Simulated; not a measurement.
# CH₄N (quartet): one geometry, many settings at distance C1–H5 along a hydrogen transfer = 1.013 Å

Aim: run CH₄N (quartet) at one geometry under a spread of methods and options, and see what each costs and gives.

Method: the settings change from run to run; program: unnamed code, Gaussian basis.

7 further runs of the same task are left out: 1 for a mislabelled method, 5 that didn't finish, 1 set aside as unsound or not needed.

**1. The system**

The geometry derives from fragments relaxed apart (PBE0/def2-TZVP) and kept rigid, so it is no stationary point. A hydrogen atom is moved between rigid fragments.

6 atoms, charge 0, spin multiplicity 4.

Atoms are counted from 1 here; the program's logs count them from 0.

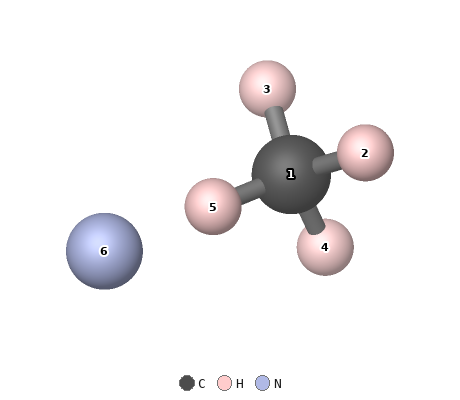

The structure; carbon dark grey, hydrogen pink, nitrogen light blue; atoms are numbered from 1 in the order of the file.

**2. HF/cc-pVDZ**

in.yaml reads:

```yaml
crystal:
  periodic: [false, false, false]
  atoms:
    - {symbol: C, position_ang: [-1.125921, 0.000000, 0.000000]}
    - {symbol: H, position_ang: [-1.489127, 1.027301, 0.000000]}
    - {symbol: H, position_ang: [-1.489127, -0.513650, 0.889668]}
    - {symbol: H, position_ang: [-1.489127, -0.513650, -0.889669]}
    - {symbol: H, position_ang: [-0.112921, 0.000000, 0.000000]}
    - {symbol: N, position_ang: [1.295079, 0.000000, 0.000000]}
basis:
  gaussian: {orbitals: cc-pVDZ}
magnetization: {spin_polarized: true, initial_magnetization: 3}
hamiltonian: {xc: hf}
output: {forces: true, orbitals: {seedname: orbitals}}
```

The run is started by

```console
$ dft run in.yaml --threads 1 --pin off --events-out ev --progress --plain --max-ram 2393MiB
```

Output:

```text
Functional definition: HF
  name "HF"
  cite "Fock, Z. Phys. 61, 126 (1930) doi:10.1007/BF01340294"
  parent pbe
  exchange = exact_x
  correlation = 0
439 factors; integrals over basis functions are off by at most 1.2e-3 eV
mean field evaluation 1: about -2570.5138 eV, gradient 1.6e1 eV
mean field evaluation 2: about -2570.5570 eV, gradient 1.7e1 eV
mean field evaluation 4: about -2572.2789 eV, gradient 2.1e0 eV
mean field evaluation 8: about -2572.3321 eV, gradient 1.7e-1 eV
mean field -2572.33263475 eV, -94.5314807372 hartree, gradient 1.9e-5 eV, S^2 3.759558; 0 other end points of the search recorded, 0 dependent functions left out
the calculation of the forces begins
reference -2572.33263475 eV, -94.5314807372 hartree; 10, 7 occupied and 38, 41 virtual orbitals, 439 factors
Total energy: -2572.33263475 eV, -94.5314807372 hartree
Atom 0 at    -1.125921     0.000000     0.000000 Å, force    -4.735879     0.000017     0.000000 eV/Å
Atom 1 at    -1.489127     1.027301     0.000000 Å, force    -0.114571     0.075528    -0.000000 eV/Å
Atom 2 at    -1.489127    -0.513650     0.889668 Å, force    -0.114577    -0.037773     0.065421 eV/Å
Atom 3 at    -1.489127    -0.513650    -0.889669 Å, force    -0.114577    -0.037773    -0.065421 eV/Å
Atom 4 at    -0.112921     0.000000     0.000000 Å, force     0.699804    -0.000000    -0.000000 eV/Å
Atom 5 at     1.295079     0.000000     0.000000 Å, force     4.379800     0.000000    -0.000000 eV/Å
Dipole moment:    -0.000869    -0.000000    -0.000000 e Å
```

It took 0.3 s on 1 thread of Arm Neoverse V2, shared host.

From the report: ⟨S²⟩ of the determinant 3.760 (pure quartet: 3.75).

**3. MP2 on ROHF/cc-pVDZ**

in.yaml: that of step 2 with these lines changed.

```diff
@@ -11,4 +11,5 @@
   gaussian: {orbitals: cc-pVDZ}
-magnetization: {spin_polarized: true, initial_magnetization: 3}
-hamiltonian: {xc: hf}
-output: {forces: true, orbitals: {seedname: orbitals}}
+magnetization: {spin_polarized: false, initial_magnetization: 3}
+correlation: {method: mp2, electrons: outside_noble_gas}
+accuracy: high
+output: {forces: true}
```

Same command.

Output, cut to the lines that bear on the results:

```text
Functional definition: HF
  name "HF"
  cite "Fock, Z. Phys. 61, 126 (1930) doi:10.1007/BF01340294"
  parent pbe
[...]
1076 factors; integrals over basis functions are off by at most 3.3e-9 eV
[...]
mean field -2572.20310113 eV, -94.5267204645 hartree, gradient 5.0e-8 eV, S^2 3.750000; 0 other end points of the search recorded, 0 dependent functions left out
2 core orbitals not correlated: weight in the atoms' cores, before any rotation towards them, 1.000 or more for the frozen orbitals, at most 0.000 for the correlated occupied ones
reference -2572.20310113 eV, -94.5267204645 hartree; 8, 5 occupied and 38, 41 virtual orbitals, 1076 factors
second order -6.59782486 eV of doubles, -0.07847225 eV of singles
[...]
Total energy: -2578.87939823 eV, -94.7720698579 hartree
Atom 0 at    -1.125921     0.000000     0.000000 Å, force    -4.937707     0.000017    -0.000000 eV/Å
Atom 1 at    -1.489127     1.027301     0.000000 Å, force    -0.187241     0.355621     0.000000 eV/Å
Atom 2 at    -1.489127    -0.513650     0.889668 Å, force    -0.187248    -0.177819     0.307989 eV/Å
Atom 3 at    -1.489127    -0.513650    -0.889669 Å, force    -0.187248    -0.177819    -0.307989 eV/Å
Atom 4 at    -0.112921     0.000000     0.000000 Å, force     1.830155     0.000000     0.000000 eV/Å
Atom 5 at     1.295079     0.000000     0.000000 Å, force     3.669289     0.000000    -0.000000 eV/Å
Dipole moment:    -0.015877    -0.000000    -0.000000 e Å
```

Wall time 1.5 s (1 thread of Arm Neoverse V2, shared host).

**4. NEVPT2(3,6)/6-31G***

in.yaml: that of step 3 with these lines changed.

```diff
@@ -10,6 +10,6 @@
 basis:
-  gaussian: {orbitals: cc-pVDZ}
+  gaussian: {orbitals: "6-31G*"}
 magnetization: {spin_polarized: false, initial_magnetization: 3}
-correlation: {method: mp2, electrons: outside_noble_gas}
-accuracy: high
+correlation: {method: sc_nevpt2, electrons: outside_noble_gas, active_space: {window: {electrons: 3, orbitals: 6}}}
+scf: {lower_state_search: light}
 output: {forces: true}
```

Launched as before.

Output, cut to the lines that bear on the results:

```text
Functional definition: HF
  name "HF"
  cite "Fock, Z. Phys. 61, 126 (1930) doi:10.1007/BF01340294"
  parent pbe
[...]
405 factors; integrals over basis functions are off by at most 8.4e-4 eV
[...]
mean field -2571.92989833 eV, -94.5166804469 hartree, gradient 7.3e-7 eV, S^2 3.750000; 0 other end points of the search recorded, 0 dependent functions left out
reference -2571.92989833 eV, -94.5166804469 hartree; 10, 7 occupied and 28, 31 virtual orbitals, 405 factors
state -2572.22230068 eV, -94.5274260352 hartree
state -2572.22230068 eV, -94.5274260352 hartree; corrected -2577.97684439 eV, -94.7389016160 hartree
[...]
WARN: the results are in doubt because close orbitals or states may skew the forces
Total energy: -2577.97684439 eV, -94.7389016160 hartree
Atom 0 at    -1.125921     0.000000     0.000000 Å, force    -4.522946     0.000159    -0.000000 eV/Å
Atom 1 at    -1.489127     1.027301     0.000000 Å, force    -0.085624     0.033846     0.000000 eV/Å
Atom 2 at    -1.489127    -0.513650     0.889668 Å, force    -0.085658    -0.016982     0.029444 eV/Å
Atom 3 at    -1.489127    -0.513650    -0.889669 Å, force    -0.085658    -0.016982    -0.029444 eV/Å
Atom 4 at    -0.112921     0.000000     0.000000 Å, force     0.853739    -0.000066     0.000000 eV/Å
Atom 5 at     1.295079     0.000000     0.000000 Å, force     3.926147     0.000025    -0.000000 eV/Å
Dipole moment:    -0.036702    -0.000009     0.000000 e Å
In doubt: close orbitals or states may skew the forces
```

It took 0.82 s on 1 thread of Arm Neoverse V2, shared host.

From the report: 12 determinants; active occupations 1.00, 1.00, 1.00, 0.00, 0.00, 0.00. Mind the lines of doubt at the end of the log.

**5. CCSD(T)/cc-pVDZ**

in.yaml: that of step 4 with these lines changed.

```diff
@@ -10,6 +10,7 @@
 basis:
-  gaussian: {orbitals: "6-31G*"}
+  gaussian: {orbitals: cc-pVDZ}
 magnetization: {spin_polarized: false, initial_magnetization: 3}
-correlation: {method: sc_nevpt2, electrons: outside_noble_gas, active_space: {window: {electrons: 3, orbitals: 6}}}
-scf: {lower_state_search: light}
+hamiltonian: {xc: {name: PBE0}, pseudopotentials: {relativity: none}}
+correlation: {method: ccsd_t, electrons: all}
+accuracy: high
 output: {forces: true}
```

The command is unchanged.

Output, cut to the lines that bear on the results:

```text
Functional definition: PBE0
  name "PBE0"
  cite "Adamo & Barone, J. Chem. Phys. 110, 6158 (1999) doi:10.1063/1.478522"
  cite "Perdew, Burke & Ernzerhof, Phys. Rev. Lett. 77, 3865 (1996) doi:10.1103/PhysRevLett.77.3865"
  parent pbe
[...]
1076 factors; integrals over basis functions are off by at most 3.3e-9 eV
[...]
mean field -2583.68131042 eV, -94.9485368759 hartree, gradient 9.8e-8 eV, S^2 3.750000; 0 other end points of the search recorded, 0 dependent functions left out
[...]
reference -2571.94629171 eV, -94.5172828927 hartree; 10, 7 occupied and 38, 41 virtual orbitals, 1076 factors
second order -6.94364038 eV of doubles, -0.27107179 eV of singles
cycle   1  -7.88206093 eV  change   -6.7e-1 eV  update   4.9e-2
[...]
cycle  20  -8.11623499 eV  change  -5.5e-10 eV  update   1.3e-9
perturbative correction -0.15778134 eV, -0.0057983574 hartree
[...]
Total energy: -2580.22030804 eV, -94.8213473845 hartree
Atom 0 at    -1.125921     0.000000     0.000000 Å, force    -4.954657     0.000017     0.000000 eV/Å
Atom 1 at    -1.489127     1.027301     0.000000 Å, force    -0.221268     0.465635    -0.000000 eV/Å
Atom 2 at    -1.489127    -0.513650     0.889668 Å, force    -0.221274    -0.232826     0.403263 eV/Å
Atom 3 at    -1.489127    -0.513650    -0.889669 Å, force    -0.221274    -0.232826    -0.403263 eV/Å
Atom 4 at    -0.112921     0.000000     0.000000 Å, force     1.978724     0.000000    -0.000000 eV/Å
Atom 5 at     1.295079     0.000000     0.000000 Å, force     3.639750     0.000000     0.000000 eV/Å
Dipole moment:    -0.020654    -0.000000     0.000000 e Å
```

Wall time 30 s (1 thread of Arm Neoverse V2, shared host); peak memory 0.37 GiB.

From the report: correlation -8.2740 eV; T1 0.014; largest double amplitude 0.03. The orbitals are Kohn-Sham ones, so correlation energy and T1 don't compare with those on Hartree-Fock orbitals.

**6. The runs in one table**

Where basis and cores are those of an earlier UCCSDT(Q)/cc-pVDZ run (-2580.1233 eV), and the state is the same kind, the miss against it is given. † marks a result that the program doubts.

| level | correlated | functions | energy (eV) | from UCCSDT(Q) (meV) | time |
| --- | --- | --- | --- | --- | --- |
| HF/cc-pVDZ |  | 48 | -2572.3326 | 7790.6 | 0.3 s |
| MP2 on ROHF/cc-pVDZ | outside noble gas | 48 | -2578.8794 | 1243.9 | 1.5 s |
| NEVPT2(3,6)/6-31G* † | outside noble gas | 38 | -2577.9768 |  | 0.82 s |
| CCSD(T)/cc-pVDZ (on PBE0 orbitals) | all | 48 | -2580.2203 |  | 30 s |

**7. Summary of results**

| quantity | value |
| --- | --- |
| runs | 4 |
| quickest | HF/cc-pVDZ, 0.3 s |
| slowest | CCSD(T)/cc-pVDZ (on PBE0 orbitals), 30 s |

In words: Total energies in different bases, with other cores or another treatment of relativity can't be set against each other. CCSD(T)/cc-pVDZ (on PBE0 orbitals) took 98 times as long as HF/cc-pVDZ; the jobs differ in more than the method. Hartree-Fock, CASSCF and CASCI lack dynamic correlation by design.
